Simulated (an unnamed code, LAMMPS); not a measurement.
# How settings change the result for Na+ FSI- in dimethoxyethane and ethylene carbonate and a fluorinated ether (TTE) at 350 K (144 atoms)

Aim: see how far forces, energy, pressure and gap of Na+ FSI- in dimethoxyethane and ethylene carbonate and a fluorinated ether (TTE) at 350 K (144 atoms) move when the settings change, and what each change costs. A setting counts as converged where the r.m.s. difference of forces stays under 1 % of the r.m.s. force.

Program: the unnamed code. Level of theory: Kohn-Sham DFT, PBE+D4, PAW (set soft_2), plane waves. Results are calculated unless marked as measured.

## 1. The structure

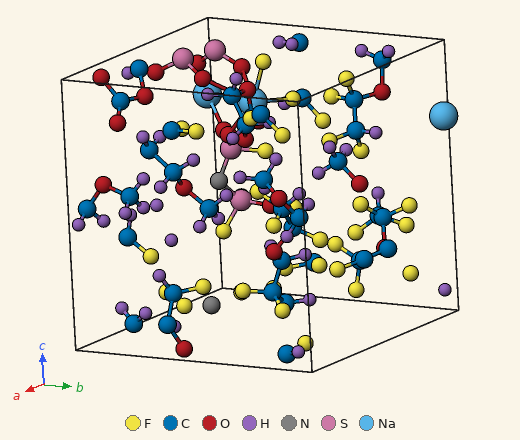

The cell as given, slightly off an axis (fluorine yellow, carbon blue, oxygen red, hydrogen purple, nitrogen grey, sulfur pink, sodium blue). Bonds to atoms that aren't drawn are left out. Some periodic images of atoms are drawn too.

The cell holds 144 atoms: 36 F, 34 C, 22 O, 44 H, 2 N, 4 S and 2 Na. Cell: a = 12.405 Å, b = 12.405 Å, c = 12.405 Å, α = 90.0°, β = 90.0°, γ = 90.0°. 2 dimethoxyethane, 2 ethylene carbonate, 4 a fluorinated ether (TTE), 2 Na+, 2 FSI- placed at random, at 1.47 g/cm³; overlaps pushed apart, then 10 ps at 550 K with Joung-Cheatham ions (J. Phys. Chem. B 112, 9020 (2008)); MMFF94 bonds, angles, torsions, charges and radii (Halgren, J. Comput. Chem. 17, 490 (1996)) in harmonic and 12-6 forms; charges of ions scaled by 0.8. Snapshot after 30 ps at 350 K and fixed volume.

What the set-up can't give: The network of contacts between molecules at the start is that of the classical potential that made the cell, and needn't be the one that DFT or experiment would give. The density was typed from a rule of thumb and may lie off the real one at this temperature. The Brillouin zone is sampled at Γ only, in a cell whose shortest periodic width is 12 Å.

## 2. Making the structure

A classical potential supplies the starting structure, since it reaches far longer times than DFT.

This step: classical MD, Joung-Cheatham ions (J. Phys. Chem. B 112, 9020 (2008)); MMFF94 bonds, angles, torsions, charges and radii (Halgren, J. Comput. Chem. 17, 490 (1996)) in harmonic and 12-6 forms; charges of ions scaled by 0.8 (LAMMPS 22 Jul 2025 - Update 4).

File in.lmp:

```
# Na+ FSI- in dimethoxyethane and ethylene carbonate and a fluorinated ether (TTE)
units real
atom_style full
boundary p p p
bond_style harmonic
angle_style harmonic
dihedral_style opls
improper_style harmonic
special_bonds lj 0 0 0.5 coul 0 0 0.75
read_data data.lmp
neigh_modify delay 0 every 1 check yes one 4000
comm_modify cutoff 12.0
timestep 0.5
thermo_style custom step time temp pe press density
thermo_modify norm yes
# push overlapping molecules apart
pair_style soft 2.6
pair_coeff * * 0.0
variable a equal ramp(1,60)
fix ad all adapt 1 pair soft a * * v_a
velocity all create 550 650780 mom yes dist gaussian
fix lim all nve/limit 0.03
fix lan all langevin 550 550 50 650781 zero yes
thermo 1000
run 3000 post no
unfix ad
pair_style lj/cut/coul/long 9.0
pair_modify mix arithmetic tail yes
pair_coeff 1 1 0.0801 2.5590   # F
pair_coeff 2 2 0.0678 3.3680   # C
pair_coeff 3 3 0.0763 3.0430   # O
pair_coeff 4 4 0.0216 2.5400   # H
pair_coeff 5 5 0.0763 2.9870   # O
pair_coeff 6 6 0.0678 3.4070   # C
# [... 22 lines left out ...]
compute msd all msd com yes
thermo 7500
fix md all nvt temp 350 350 100
run 30000 post no
print "== T350: mean square displacement over the hold $(c_msd[4]:%.2f) A^2"
unfix md
uncompute msd
write_dump all custom T350.dump id type xs ys zs modify sort id
```

Started as:

```
lmp -in in.lmp -log none -nocite
```

Numbers of over 12 decimals in the logs are rounded to 6 here.

Log:

```text
LAMMPS (22 Jul 2025 - Update 4)
Reading data file ...
  orthogonal box = (0 0 0) to (12.40461 12.40461 12.40461)
  144 atoms
  orthogonal box = (0 0 0) to (12.40461 12.40461 12.40461)
  134 bonds
  236 angles
  224 dihedrals
  2 impropers
   Step          Time           Temp          PotEng         Press         Density
         0   0              550            0.66562221    -1485.5315      1.4709994
      1000   500            586.8574       1.9070578      13820.324      1.4709994
      2000   1000           533.34591      1.9055999      11514.382      1.4709994
      3000   1500           497.01189      1.7460796      10118.981      1.4709994
PPPM initialization ...
  G vector (1/distance) = 0.30388887
  grid = 8 8 8
  estimated relative force accuracy = 2.6293033e-05
   Step          Time           Temp          PotEng         Press         Density
[... 14 lines left out ...]
      2000   1000           514.11655      2.3351058      6143.5897      1.4709994
   Step          Time           Temp          PotEng         Press         Density
      2000   1000           514.11655      2.3351058      6143.5897      1.4709994
[... 5 lines left out ...]
   Step          Time           Temp          PotEng         Press         Density
[... 4 lines left out ...]
   Step          Time           Temp          PotEng         Press         Density
[... 2 lines left out ...]
     30000   29000          347.12596      1.4821246     -3303.3554      1.4709994
     37500   36500          348.21581      1.399216       5405.0682      1.4709994
     45000   44000          328.29316      1.4698139      4504.7257      1.4709994
     47000   46000          327.2354       1.1665052      3696.726       1.4709994
== T350: mean square displacement over the hold 21.43 A^2
```

The input also reads data.lmp (atoms, bonds and types; not printed here).

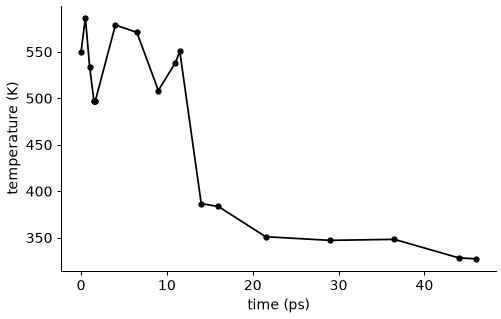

Temperature, plotted against time.

## 3. Plane-wave single point

The first run fixes the reference, at a cutoff of 420 eV.

File input.yaml:

```yaml
crystal:
  lattice:
    - [12.40461, 0.0, 0.0]
    - [0.0, 12.40461, 0.0]
    - [0.0, 0.0, 12.40461]
  atoms:
    - { symbol: F, position: [0.24128, 0.77501, 0.62603] }
    - { symbol: C, position: [0.29906, 0.79422, 0.71649] }
    - { symbol: F, position: [0.39914, 0.7435, 0.69724] }
    - { symbol: C, position: [0.23811, 0.75459, 0.81344] }
    - { symbol: F, position: [0.29864, 0.76545, 0.90509] }
    - { symbol: F, position: [0.21764, 0.64633, 0.8117] }
    - { symbol: O, position: [0.13362, 0.80875, 0.82216] }
    - { symbol: C, position: [0.10204, 0.79664, 0.9327] }
    - { symbol: C, position: [0.98894, 0.83366, 0.93801] }
    - { symbol: F, position: [0.92464, 0.74879, 0.90107] }
    - { symbol: F, position: [0.97732, 0.91333, 0.86393] }
    - { symbol: C, position: [0.96281, 0.87344, 0.04913] }
    - { symbol: F, position: [0.854, 0.88533, 0.06472] }
    - { symbol: F, position: [0.00335, 0.80655, 0.1214] }
    - { symbol: H, position: [0.3062, 0.88291, 0.71726] }
    - { symbol: H, position: [0.10912, 0.71516, 0.96117] }
    - { symbol: H, position: [0.14989, 0.85588, 0.97893] }
    - { symbol: H, position: [0.00116, 0.94696, 0.0716] }
    - { symbol: F, position: [0.6366, 0.63895, 0.4298] }
    - { symbol: C, position: [0.53754, 0.61539, 0.46716] }
    - { symbol: F, position: [0.55105, 0.52438, 0.5264] }
    - { symbol: C, position: [0.44605, 0.59803, 0.37504] }
    - { symbol: F, position: [0.40911, 0.68789, 0.32887] }
    - { symbol: F, position: [0.35842, 0.55333, 0.42519] }
    - { symbol: O, position: [0.47776, 0.53264, 0.28786] }
    - { symbol: C, position: [0.38242, 0.50285, 0.23088] }
    - { symbol: C, position: [0.40638, 0.4724, 0.11756] }
    - { symbol: F, position: [0.46604, 0.38381, 0.12802] }
    - { symbol: F, position: [0.47006, 0.55058, 0.07005] }
    - { symbol: C, position: [0.30303, 0.45802, 0.05234] }
    - { symbol: F, position: [0.32425, 0.43186, 0.94691] }
    - { symbol: F, position: [0.24322, 0.37278, 0.08577] }
    [... 106 atom lines left out ...]
    - { symbol: S, position: [0.38397, 0.12986, 0.94696] }
    - { symbol: O, position: [0.41476, 0.03002, 0.89622] }
    - { symbol: O, position: [0.41714, 0.22948, 0.88966] }
    - { symbol: F, position: [0.46264, 0.12975, 0.0512] }
    - { symbol: Na, position: [0.02871, 0.9985, 0.72452] }
    - { symbol: Na, position: [0.31282, 0.37216, 0.79108] }
kpoints:
  mp_grid: { grid: [1, 1, 1] }
hamiltonian:
  xc: pbe
  dispersion: d4
scf:
  occupations: { method: fixed }
output:
  forces: true
  stress: true
  populations: intrinsic
  dos:
    method: { smearing: { sigma: 0.15 } }
    de: 0.1
    projected: { site_lists: { C: [C], F: [F], H: [H], "N": ["N"], Na: [Na] } }
  eigenvalues: true
  write_density: true
  write_potential: true
  volumetric_format: npy
```

Started as:

```
dft run input.yaml --threads 8 --pin off --max-ram 15872MiB --backend cpu --events-out ev --progress --plain --runs-dir out
```

Log:

```text
Engine: dft, aarch64-unknown-linux-gnu
Pseudopotentials: kind: paw
Pseudopotential: F, paw, valence charge 7, recommended cutoff 420 eV (normal), F.paw
Pseudopotential: C, paw, valence charge 4, recommended cutoff 420 eV (normal), C.paw
Pseudopotential: O, paw, valence charge 6, recommended cutoff 420 eV (normal), O.paw
Pseudopotential: H, paw, valence charge 1, recommended cutoff 420 eV (normal), H.paw
Pseudopotential: N, paw, valence charge 5, recommended cutoff 420 eV (normal), N.paw
Pseudopotential: S, paw, valence charge 6, recommended cutoff 420 eV (normal), S.paw
Pseudopotential: Na, paw, valence charge 9, recommended cutoff 420 eV (normal), Na.paw
[... 5 lines on functional and potentials left out ...]
Crystal: 144 atoms, lattice volume = 1908.751 Å³
Basis set: ecut = 420 eV, 37385 PW (Γ), exchange–correlation on 180×180×180 points (8 copies of the dense FFT grid, shifted against one another)
Bands: 452, of which v1, the nominal top of the filled ones, is band 308 counted from 1 (307 counted from 0)
Symmetry: 1 space group operations
Space group: P1 (ITA 1), of the structure as read, at distance tolerance 1.2e-4 Å
k-points: 1
[... 15 lines on functional and potentials left out ...]
Initial density: superposition of atomic densities (neutral atoms: chi_scale 0, normalization atom), corrected by the library's trained network
Initial wavefunctions: pseudopotential atomic-orbital guess
Functional: x = pbe(κ = 0.804, μ = 0.219515), c = pbe(β = 0.066725)
SCF iter   1: F=—  HF=-58136.830605 eV  |F-HF|=—  |Δ(HF+E_count)|=         —  Δρ=5.87e-3  dr2=9.04e-1  ethr=1.77e-3  ⟨swp⟩=4.0  Hψ=1702  notcnv=0  defer=139
preconditioner: auto → Resta (q_TF=auto, 2.260 Å⁻¹)  ε∞=2.4  [insulator: Δε(μ)=4.678 eV  Ē_g=17.307 eV  n_scr=364 (ndim 8)  ℏωp=20.5 eV  f_vac=0.359  ε∞_Penn≈2.4]
SCF iter   2: F=—  HF=-58136.565330 eV  |F-HF|=—  |Δ(HF+E_count)|=   2.65e-1  Δρ=2.97e-3  dr2=2.25e-1  ethr=1.47e-4  ⟨swp⟩=3.0  Hψ=779  notcnv=0  defer=142
SCF iter   3: F=—  HF=-58136.514402 eV  |F-HF|=—  |Δ(HF+E_count)|=   5.09e-2  Δρ=1.55e-3  dr2=7.09e-2  ethr=3.65e-5  ⟨swp⟩=3.0  Hψ=573  notcnv=0  defer=142
SCF iter   4: F=—  HF=-58136.491652 eV  |F-HF|=—  |Δ(HF+E_count)|=   2.27e-2  Δρ=5.86e-4  dr2=9.21e-3  ethr=1.15e-5  ⟨swp⟩=3.0  Hψ=775  notcnv=0  defer=142
SCF iter   5: F=—  HF=-58136.489420 eV  |F-HF|=—  |Δ(HF+E_count)|=   2.23e-3  Δρ=3.94e-4  dr2=2.72e-3  ethr=1.50e-6  ⟨swp⟩=3.0  Hψ=586  notcnv=0  defer=142
SCF iter   6: F=—  HF=-58136.488891 eV  |F-HF|=—  |Δ(HF+E_count)|=   5.29e-4  Δρ=1.29e-4  dr2=3.01e-4  ethr=4.42e-7  ⟨swp⟩=3.0  Hψ=586  notcnv=0  defer=142
SCF iter   7: F=—  HF=-58136.488864 eV  |F-HF|=—  |Δ(HF+E_count)|=   2.65e-5  Δρ=3.94e-5  dr2=3.09e-5  ethr=4.89e-8  ⟨swp⟩=2.0  Hψ=571  notcnv=0  defer=141
SCF iter   8: F=—  HF=-58136.493366 eV  |F-HF|=—  |Δ(HF+E_count)|=   4.50e-3  Δρ=2.13e-5  dr2=7.92e-6  ethr=5.02e-9  ⟨swp⟩=2.0  Hψ=751  notcnv=0  defer=139
SCF iter   9: F=—  HF=-58136.493366 eV  |F-HF|=—  |Δ(HF+E_count)|=   3.50e-7  Δρ=6.65e-6  dr2=9.34e-7  ethr=1.29e-9  ⟨swp⟩=2.0  Hψ=582  notcnv=0  defer=139
SCF iter  10: F=—  HF=-58136.493366 eV  |F-HF|=—  |Δ(HF+E_count)|=   1.27e-7  Δρ=3.51e-6  dr2=2.33e-7  ethr=1.52e-10  ⟨swp⟩=2.0  Hψ=582  notcnv=0  defer=139
SCF iter  11: F=-58136.493366 eV  HF=-58136.493366 eV  |F-HF|=7.88e-9  |Δ(HF+E_count)|=   1.78e-8  Δρ=1.16e-6  dr2=2.92e-8  ethr=1.62e-11  ⟨swp⟩=22.0  Hψ=3970  notcnv=0
WARN: dispersion: an atom stands within reach of a switch of its C6 between two reference coordination numbers of its element: through that C6 alone, e_disp changes by 0.025 eV or more while the distances to its neighbours run over a stretch of 0.05 Å that contains this geometry (sites counted from 0 in the run's list of atoms or, [...]
SCF 1 converged in 11 iterations: F = -58136.493366 eV  dr2 = 2.92e-8
  greatest PAW one-centre occupation: 0.999 electrons in one spin orbital (limit 2), on the Na atom at site 142 (counted from 0), in its partial waves of l = 0
WARN: The output density's exchange-correlation potential varies sharply where the density is thin. Do not read a vacuum level from v_tot or v_xc, or from such a field of the output density. On a cell that repeats whose density bears no net charge and no dipole along the vacuum's axis use v_es (v_loc + v_h of the components); [...]
SCF converged after 11 iterations
Free energy (F): -58136.493366 eV
Harris-Foulkes:  -58136.493366 eV  (|F-HF|=7.88e-9)
Internal energy: -58136.493366 eV  (E = F + TS)
E sigma→0 (E₀):  -58136.493366 eV
Fermi energy:    -0.090198 eV
--- Per-component energies (eV) ---
  E_band       = -6397.727879
  E_kinetic    = 15952.247615
  E_local      = -75505.914633  (includes V_loc(G=0)·N_el)
  E_nonlocal   = 5114.825313
  E_hartree    = 30228.246614
  E_xc         = -7081.957673
  E_vxc        = -8851.477192  (∫ρ·V_xc dr)
  E_paw        = -17280.247545  (= ΣΔE_a)
  E_vpaw       = -3563.964523  (= ΣTr[D̂ρ^β])
  E_aug_tail   = 0.067251  (compensation charges beyond the density's cutoff)
  E_ewald      = -9556.321792
  E_disp       = -7.438517  (pairwise vdW)
  E_smearing   = -0.000000  (= −TS)
  E_closure    = -0.000000  (closes the sum)
  Σ components = -58136.493366   (vs F -58136.493366, Δ=0.00e0)
--- Forces (eV/Å), atoms counted from 1 ---
  atom   1  F     -0.88720159    -0.57198065    -0.15264706
  atom   2  C      1.05565624     0.72786389    -1.86977081
  atom   3  F     -1.32284937     0.54159367     1.09784472
  atom   4  C     -1.61940294    -0.74155259     1.57078701
  atom   5  F      0.09925771     0.70150487    -0.51753792
  atom   6  F      0.06355105    -0.17532992    -0.68120865
  atom   7  O      2.88550685    -1.42658209    -0.24066375
  atom   8  C      0.79416323     1.54294637    -0.05792369
  atom   9  C     -0.31336923    -1.34870840    -1.27847522
  atom  10  F     -0.22776494     0.68304596     0.97947538
  atom  11  F     -1.09010285     0.59420764     0.33345391
  atom  12  C     -1.38234278     0.95002965     0.46895907
  atom  13  F      0.09926592    -0.63387379    -0.05534522
  atom  14  F      0.26571093    -2.16564991     1.27069216
[...]
atom 143  Na     0.26843087     0.67887364    -0.39399717
  atom 144  Na     0.63187164     1.06924280    -1.18034173
  max |Σ_I F_I| component: 8.08e-5 eV/Å
--- Stress (GPa, compression-positive) ---
        2.085968      -0.498389      -0.927721
       -0.498389       1.636833       0.390602
       -0.927721       0.390602       3.456131
  P = ⅓ Tr σ = 2.3930 GPa (23.930 kbar)
--- Band table (eV) ---
  k-point 0: bands = ["-50.2819", "-50.0713", "-27.4811", "-27.4476", [... 436 levels ...], "10.3340", "10.3420", "10.3735", "10.3918", "10.4315", "10.4461", "10.5050", "10.5491", "10.5781", "10.5967", "10.6467", "10.6823"]
--- intrinsic populations: 144 sites ---
  site symbol       q [e]
     0      F      7.2787
     1      C      3.6115
     2      F      7.2885
[...]
143     Na      8.2192
  spilling = -0.000000 (of n_electrons = 616.000000)
```

Elapsed: 26 s, on 8 threads of Arm Neoverse V1, shared host; peak memory 2.8 GiB.

The program notes that the dispersion model switches parameters near this geometry and the exchange-correlation potential is rough where the density is thin.

The run gave:

```
free energy                                      : -58136.4934 eV
free energy per atom                             : -403.7256 eV/atom
SCF cycles                                       : 11
pressure                                         : 2.393 GPa
r.m.s. force component                           : 0.8909 eV/Å
longest force                                    : 4.483 eV/Å
Fermi energy                                     : -0.0902 eV
gap (highest filled to lowest empty level) : 4.276 eV
```

The r.m.s. force component of 0.89 eV/Å and the pressure of 2.4 GPa set the scale for the differences below.

## 4. Support functions medium

With localised support functions most steps grow linearly with size, though the diagonalisation grows faster unless the density matrix is cut; this run measures error and cost at this size. Besides, the program derives a nominal cutoff of 631 eV for this run, against the reference's 420.

This step: Kohn-Sham DFT, PBE+D4, PAW (set soft_2), localised support functions (medium) (unnamed code).

input.yaml, the sections that differ from step 3:

```yaml
scf:
  occupations: { method: fixed }
  eigensolver: { kind: { support_functions: { accuracy: medium } } }
  max_iter: 150
output:
  forces: true
  stress: true
  populations: true
  dos:
    method: { smearing: { sigma: 0.1 } }
    de: 0.1
    projected: { site_lists: { C: [C], F: [F], H: [H], "N": ["N"], Na: [Na] } }
  eigenvalues: true
# crystal, kpoints, hamiltonian: as in step 3
```

Log:

```text
Warning: scf.eigensolver.kind.support_functions: disabling space-group detection — the functions' gradient is summed over unrotated k-points, so no spatial operation reduces the k-mesh or symmetrises the density; time reversal is kept, so that k and −k are solved as one point where they differ and the mesh holds both, and exact exchange and, on two spinor components, a DFT+U term hold to it where the run has them: [...]
Warning: basis.ecutwfc = 631 eV, auto-derived: no grid that the accuracy of the support functions lays serves the files at the lower one that their records recommend; a deck with other species or settings can derive another value
settings of this run that can trade accuracy for cost: scf.eigensolver.kind.support_functions [...]
[...]
Crystal: 144 atoms, lattice volume = 1908.751 Å³
Basis set: ecut = 631 eV, 68699 PW (Γ), exchange–correlation on 216×216×216 points (8 copies of the dense FFT grid, shifted against one another)
Bands: 370, of which v1, the nominal top of the filled ones, is band 308 counted from 1 (307 counted from 0)
Symmetry: 1 space group operations
k-points: 1
[...]
SCF iter   1: F=—  HF=-58232.492654 eV  |F-HF|=—  |Δ(HF+E_count)|=         —  Δρ=1.63e-1  dr2=1.00e3  ethr=1.00e-1
[...]
SCF iter  17: F=—  HF=-58137.277002 eV  |F-HF|=—  |Δ(HF+E_count)|=   1.80e-3  Δρ=9.44e-6  dr2=4.01e-6  ethr=1.73e-9  κ⁻¹=1.1e-4(r=7)
SCF iter  18: F=-58137.279915 eV  HF=-58137.279916 eV  |F-HF|=7.46e-7  |Δ(HF+E_count)|=   2.91e-3  Δρ=7.13e-6  dr2=1.35e-6  ethr=6.51e-10
[...]
SCF 1 converged in 18 iterations: F = -58137.308510 eV  dr2 = 1.35e-6
[...]
output.dos: on the support functions the solved levels are converged up to 6.732 eV from the Fermi level, so that the curves end at 6.107 eV, below the run's highest bands: a larger scf.n_extra_bands or scf.max_iter (beside forces or a stress its default or more) can extend them
SCF converged after 18 iterations
Stability not checked: this state was not tested for a lower state beside it, because the mixer in use, unlike msr1, does not test its closes by its own steps (another_mixer; see scf.mixing.algorithm and scf.lower_state_search)
Free energy (F): -58137.308510 eV
[...]
Internal energy: -58137.308510 eV  (E = F + TS)
E sigma→0 (E₀):  -58137.308510 eV
Fermi energy:    -0.090525 eV
[...]
Σ components = -58137.308510   (vs F -58137.308510, Δ=0.00e0)
--- Forces (eV/Å), atoms counted from 1 ---
  atom   1  F     -0.87971937    -0.56905038    -0.14593190
  atom   2  C      1.05946514     0.73513889    -1.87895739
  atom   3  F     -1.32919529     0.54557207     1.09761927
  atom   4  C     -1.61911167    -0.74902322     1.57816340
[...]
atom 144  Na     0.63201794     1.06911674    -1.18068708
  max |Σ_I F_I| component: 3.29e-3 eV/Å
--- Stress (GPa, compression-positive) ---
        2.064519      -0.497093      -0.928239
       -0.497089       1.609352       0.388787
       -0.928240       0.388787       3.440580
  P = ⅓ Tr σ = 2.3715 GPa (23.715 kbar)
--- Band table (eV) ---
[...]
--- Löwdin populations: 144 sites ---
  site symbol       q [e]
     0      F      7.2344
     1      C      3.5288
     2      F      7.2501
[...]
143     Na      8.2183
  spilling = 0.012339 (of n_electrons = 616.000000)
[...]
```

It took 2.4 min on 8 threads; peak memory 4.6 GiB; 18 min of CPU time.

The program notes that the band table was not solved further than the SCF left it and it switched symmetry off.

Keys that differ from the reference: support_functions.accuracy = "medium" and scf.max_iter = 150.

Forces differ from the reference by 5.5 meV/Å r.m.s., 0.62 % of their size, within a tolerance of 1 %; the energy by -5.7 meV/atom and the pressure by -0.021 GPa. It took 2.4 min and 18 cycles; the reference's time can't be set against it, since the two runs asked for unlike analyses.

[end of part 1 of 5]

[Logs are printed without paths, hosts, clocks, repeated set-up lines and the standing remarks that a program may print on its own settings, such as how far it seeks lower states.]

[Hosts, paths, dates, database ids (printed as entryN), source tags and the programs' standing remarks are cut or masked in the printed files.]

[The MMFF94 radii named for the starting cell were scaled by 0.96; in molecules described by MMFF94, hydrogen bound to N, O or S took a small fixed 12-6 site in their place.]
